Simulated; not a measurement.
# Where Ga_i (6-fold void) puts its levels in the gap of Ga2O3 (R-3c), part 2 of 2

Charge states of Ga_i (6-fold void) in Ga2O3 (R-3c), set against the band edges. Model: a cell of 80 host atoms with 1 Ga put in.

Place-levels on PBEsol runs: charge-transition levels and formation energies with image-charge correction and potential alignment at the atomic sites; PAW set soft_1.

So far. Step 3 (place-levels, PBEsol): Under PBEsol the gap is 2.70 eV, (+3/+2) 2.71 (outside the gap) (with band filling), (+2/+1) 2.70 (with band filling), (+1/0) 3.55 (outside the gap) (with band filling) eV.

### Step 4. The same at the relaxations' own k-points

The relaxations' own energies give the levels at their sampling, for comparison.

The input, levels.relax_mesh.yaml:

```yaml
host:
  run: host.relax.run
states: [q0_M1.relax.run, qp1.relax.run, qp2_M1.relax.run, qp3.relax.run]
chemical_potentials:
  Ga:
    energy: -3743.205341
    dataset: <sha256 of the dataset>
```

Run with:

```sh
dft place-levels levels.relax_mesh.yaml -- --threads 4 --pin off --max-ram 15073MiB
```

Numbers of over 12 decimals in the logs are rounded to 6 here.

What it wrote:

```text
(+3/+2) 2.412 eV above the valence edge, 0.280 eV under the conduction edge
(+2/+1) 2.624 eV above the valence edge, 0.068 eV under the conduction edge
[...]
formation energy of charge +3: -3.944 eV with the Fermi level at the valence edge
formation energy of charge +2: -1.531 eV with the Fermi level at the valence edge
formation energy of charge +1: +1.093 eV with the Fermi level at the valence edge
formation energy of charge 0: +4.685 eV with the Fermi level at the valence edge
  edges by pbesol, gap 2.692 eV; the host is sampled to repeats of 10.00 Å
[... the lines on each state left out ...]
```

Wall time 0.16 s (4 threads of Arm Neoverse V1, shared host).

Levels between neighbouring charges, in eV above the valence top:

```tsv
	gap (eV)	(+3/+2)	(+2/+1)	(+1/0)
one point at (¼, ¼, ¼)	2.69	2.41	2.62	3.59
a 2×2×2 shifted mesh	2.70	2.71	2.70	3.55
```

Going from one point at (¼, ¼, ¼) to a 2×2×2 shifted mesh moves formation energies against the elements by up to 0.36 eV; band-filling terms, which differ between samplings, are in these energies.

### Step 5. place-levels, r2SCAN

r2SCAN on the same structure is run to see how far the result rests on the functional, though not on the errors that semilocal functionals share; the sampling changes too, to one point at (¼, ¼, ¼), so differences hold both changes.

The input, qp1.r2scan/input.yaml:

```yaml
crystal:
  checkpoint: "../qp1.relax.run"
  host: checkpoint
total_charge: 1
basis:
  ecutwfc: 500
  xc_grid: 2
hamiltonian:
  xc: r2scan
  pseudopotentials: { kind: paw, paw: { folder: soft_1 } }
kpoints:
  mp_grid: { grid: [1, 1, 1], shift: [0.25, 0.25, 0.25] }
scf:
  occupations: { method: fermi_dirac, width: 0.01 }
  max_iter: 80
output:
  forces: true
  eigenvalues: true
  charged_corrections:
    epsilon: [4.48, 4.48, 4.34]
    static_epsilon: [13.08, 13.08, 18.82]
    defect_position: [0.011448, 0.008816, 0.479736]
checkpoint:
  write: "../qp1.r2scan.run"
  compress: false
  write_wavefunctions: false
  write_every: 100000
```

Wall time 62 s (4 threads); peak memory 2.6 GiB; 4 min of CPU time.

The input, levels.r2scan.yaml:

```yaml
host:
  run: host.r2scan.run
states: [q0_M1.r2scan.run, qp1.r2scan.run, qp2_M1.r2scan.run, qp3.r2scan.run]
geometry_from:
  q0_M1.r2scan.run: q0_M1.relax.run
  qp1.r2scan.run: qp1.relax.run
  qp2_M1.r2scan.run: qp2_M1.relax.run
  qp3.r2scan.run: qp3.relax.run
  host.r2scan.run: host.relax.run
chemical_potentials:
  Ga:
    energy: -3790.270342
    dataset: <sha256 of the dataset>
```

Run with:

```sh
dft place-levels levels.r2scan.yaml -- --threads 4 --pin off --max-ram 15073MiB
```

What it wrote:

```text
(+3/+2) 3.128 eV above the valence edge, 0.344 eV under the conduction edge
(+2/+1) 3.347 eV above the valence edge, 0.124 eV under the conduction edge
[...]
formation energy of charge +3: -4.657 eV with the Fermi level at the valence edge
formation energy of charge +2: -1.530 eV with the Fermi level at the valence edge
formation energy of charge +1: +1.818 eV with the Fermi level at the valence edge
formation energy of charge 0: +5.966 eV with the Fermi level at the valence edge
  edges by r2scan, gap 3.472 eV; the host is sampled to repeats of 10.00 Å
[... the lines on each state left out ...]
```

It took 0.28 s on 4 threads.

Under r2SCAN the gap is 3.47 eV, (+3/+2) 3.13, (+2/+1) 3.35, (+1/0) 4.15 (outside the gap) (with band filling) eV.

### Step 6. Side by side

Levels between neighbouring charges, in eV above each run's own valence top:

```tsv
	gap (eV)	(+3/+2)	(+2/+1)	(+1/0)	CPU time a state at this stage (restarts are quicker than cold starts)
PBEsol, 2×2×2 shifted mesh	2.70	2.71	2.70	3.55	16 min
r2SCAN on PBEsol structures, (¼, ¼, ¼)	3.47	3.13	3.35	4.15	7 min
```

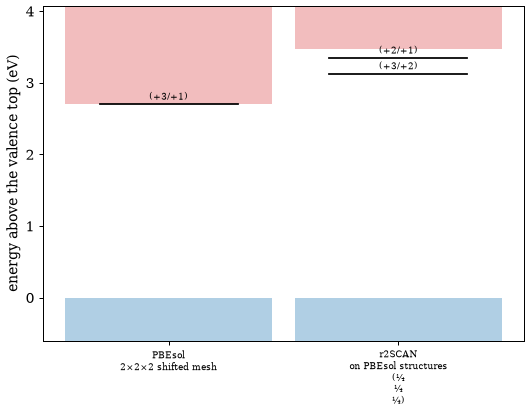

Levels between stable charges at each rung, each against its own band edges (shaded).

### Step 7. Summary of results

```
gap of the host                                                          : 2.70 eV (PBEsol)
level (plus 3/plus 2)                                                    : 2.71 eV above the valence top, past the conduction bottom, not a change between lowest states (3.20 eV above the valence top without the band-filling term)
level (plus 2/plus 1)                                                    : 2.70 eV above the valence top, at the conduction bottom, not a change between lowest states (3.43 eV above the valence top without the band-filling term)
level (plus 1/0)                                                         : 3.55 eV above the valence top, past the conduction bottom (4.02 eV above the valence top without the band-filling term)
lowest of the charges placed, just above the valence top (0.02 eV)       : +3
lowest of the charges placed, just below the conduction bottom (0.02 eV) : +3
lowest formation energy at mid-gap of the charges run, Ga-rich           : 0.10 eV
lowest formation energy at mid-gap of the charges run, O-rich            : 4.90 eV
```

**Reading.** Of the charges placed (0, +1, +2 and +3), +3 is the lowest from 0.02 eV above the valence top to 0.02 eV below the conduction bottom, a gap of 2.70 eV. Charges above +3 and below 0 were not placed, so these runs say nothing of levels that involve them. States placed: +3 at 0 μB; +2 at 1 μB; +1 at 0 μB; 0 at 1 μB. Other spin states or structures, where not listed, weren't placed. The program finds carriers beyond a band edge of the host and adds a band-filling term at charge 0 (-1.70 eV), +1 (-1.23 eV) and +2 (-0.50 eV); steps to such a charge show no bound level, and a defect level inside a band would be read the same way. Corrections reach 2.1 eV, so the cell is small for these charges and their levels are rough. Going from one point at (¼, ¼, ¼) to a 2×2×2 shifted mesh moves formation energies against the elements by up to 0.36 eV; band-filling terms, which differ between samplings, are in these energies. What this leaves open: PBEsol makes the gap too small and tends to spread out bound carriers; where a gas molecule sets a chemical potential or the host's formation energy, its binding is uncorrected; force components of up to 0.69 eV/Å remain in a run at the final settings.

[Logs are printed without paths, hosts, clocks, repeated set-up lines and the standing remarks that a program may print on its own settings, such as how far it seeks lower states.]

[Hosts, paths, dates, database ids (printed as entryN), source tags and the programs' standing remarks are cut or masked in the printed files.]

[Where a table of states has a column of steps, it counts the stored structures, which are thinned; the runs took as many ionic steps or more.]

[A defect's name tells the site on which it was built; relaxed atoms can leave that site.]

[For some hosts the program warned that the k-mesh of the response run may be too coarse for force constants and the static dielectric constant; such warnings are not shown here.]
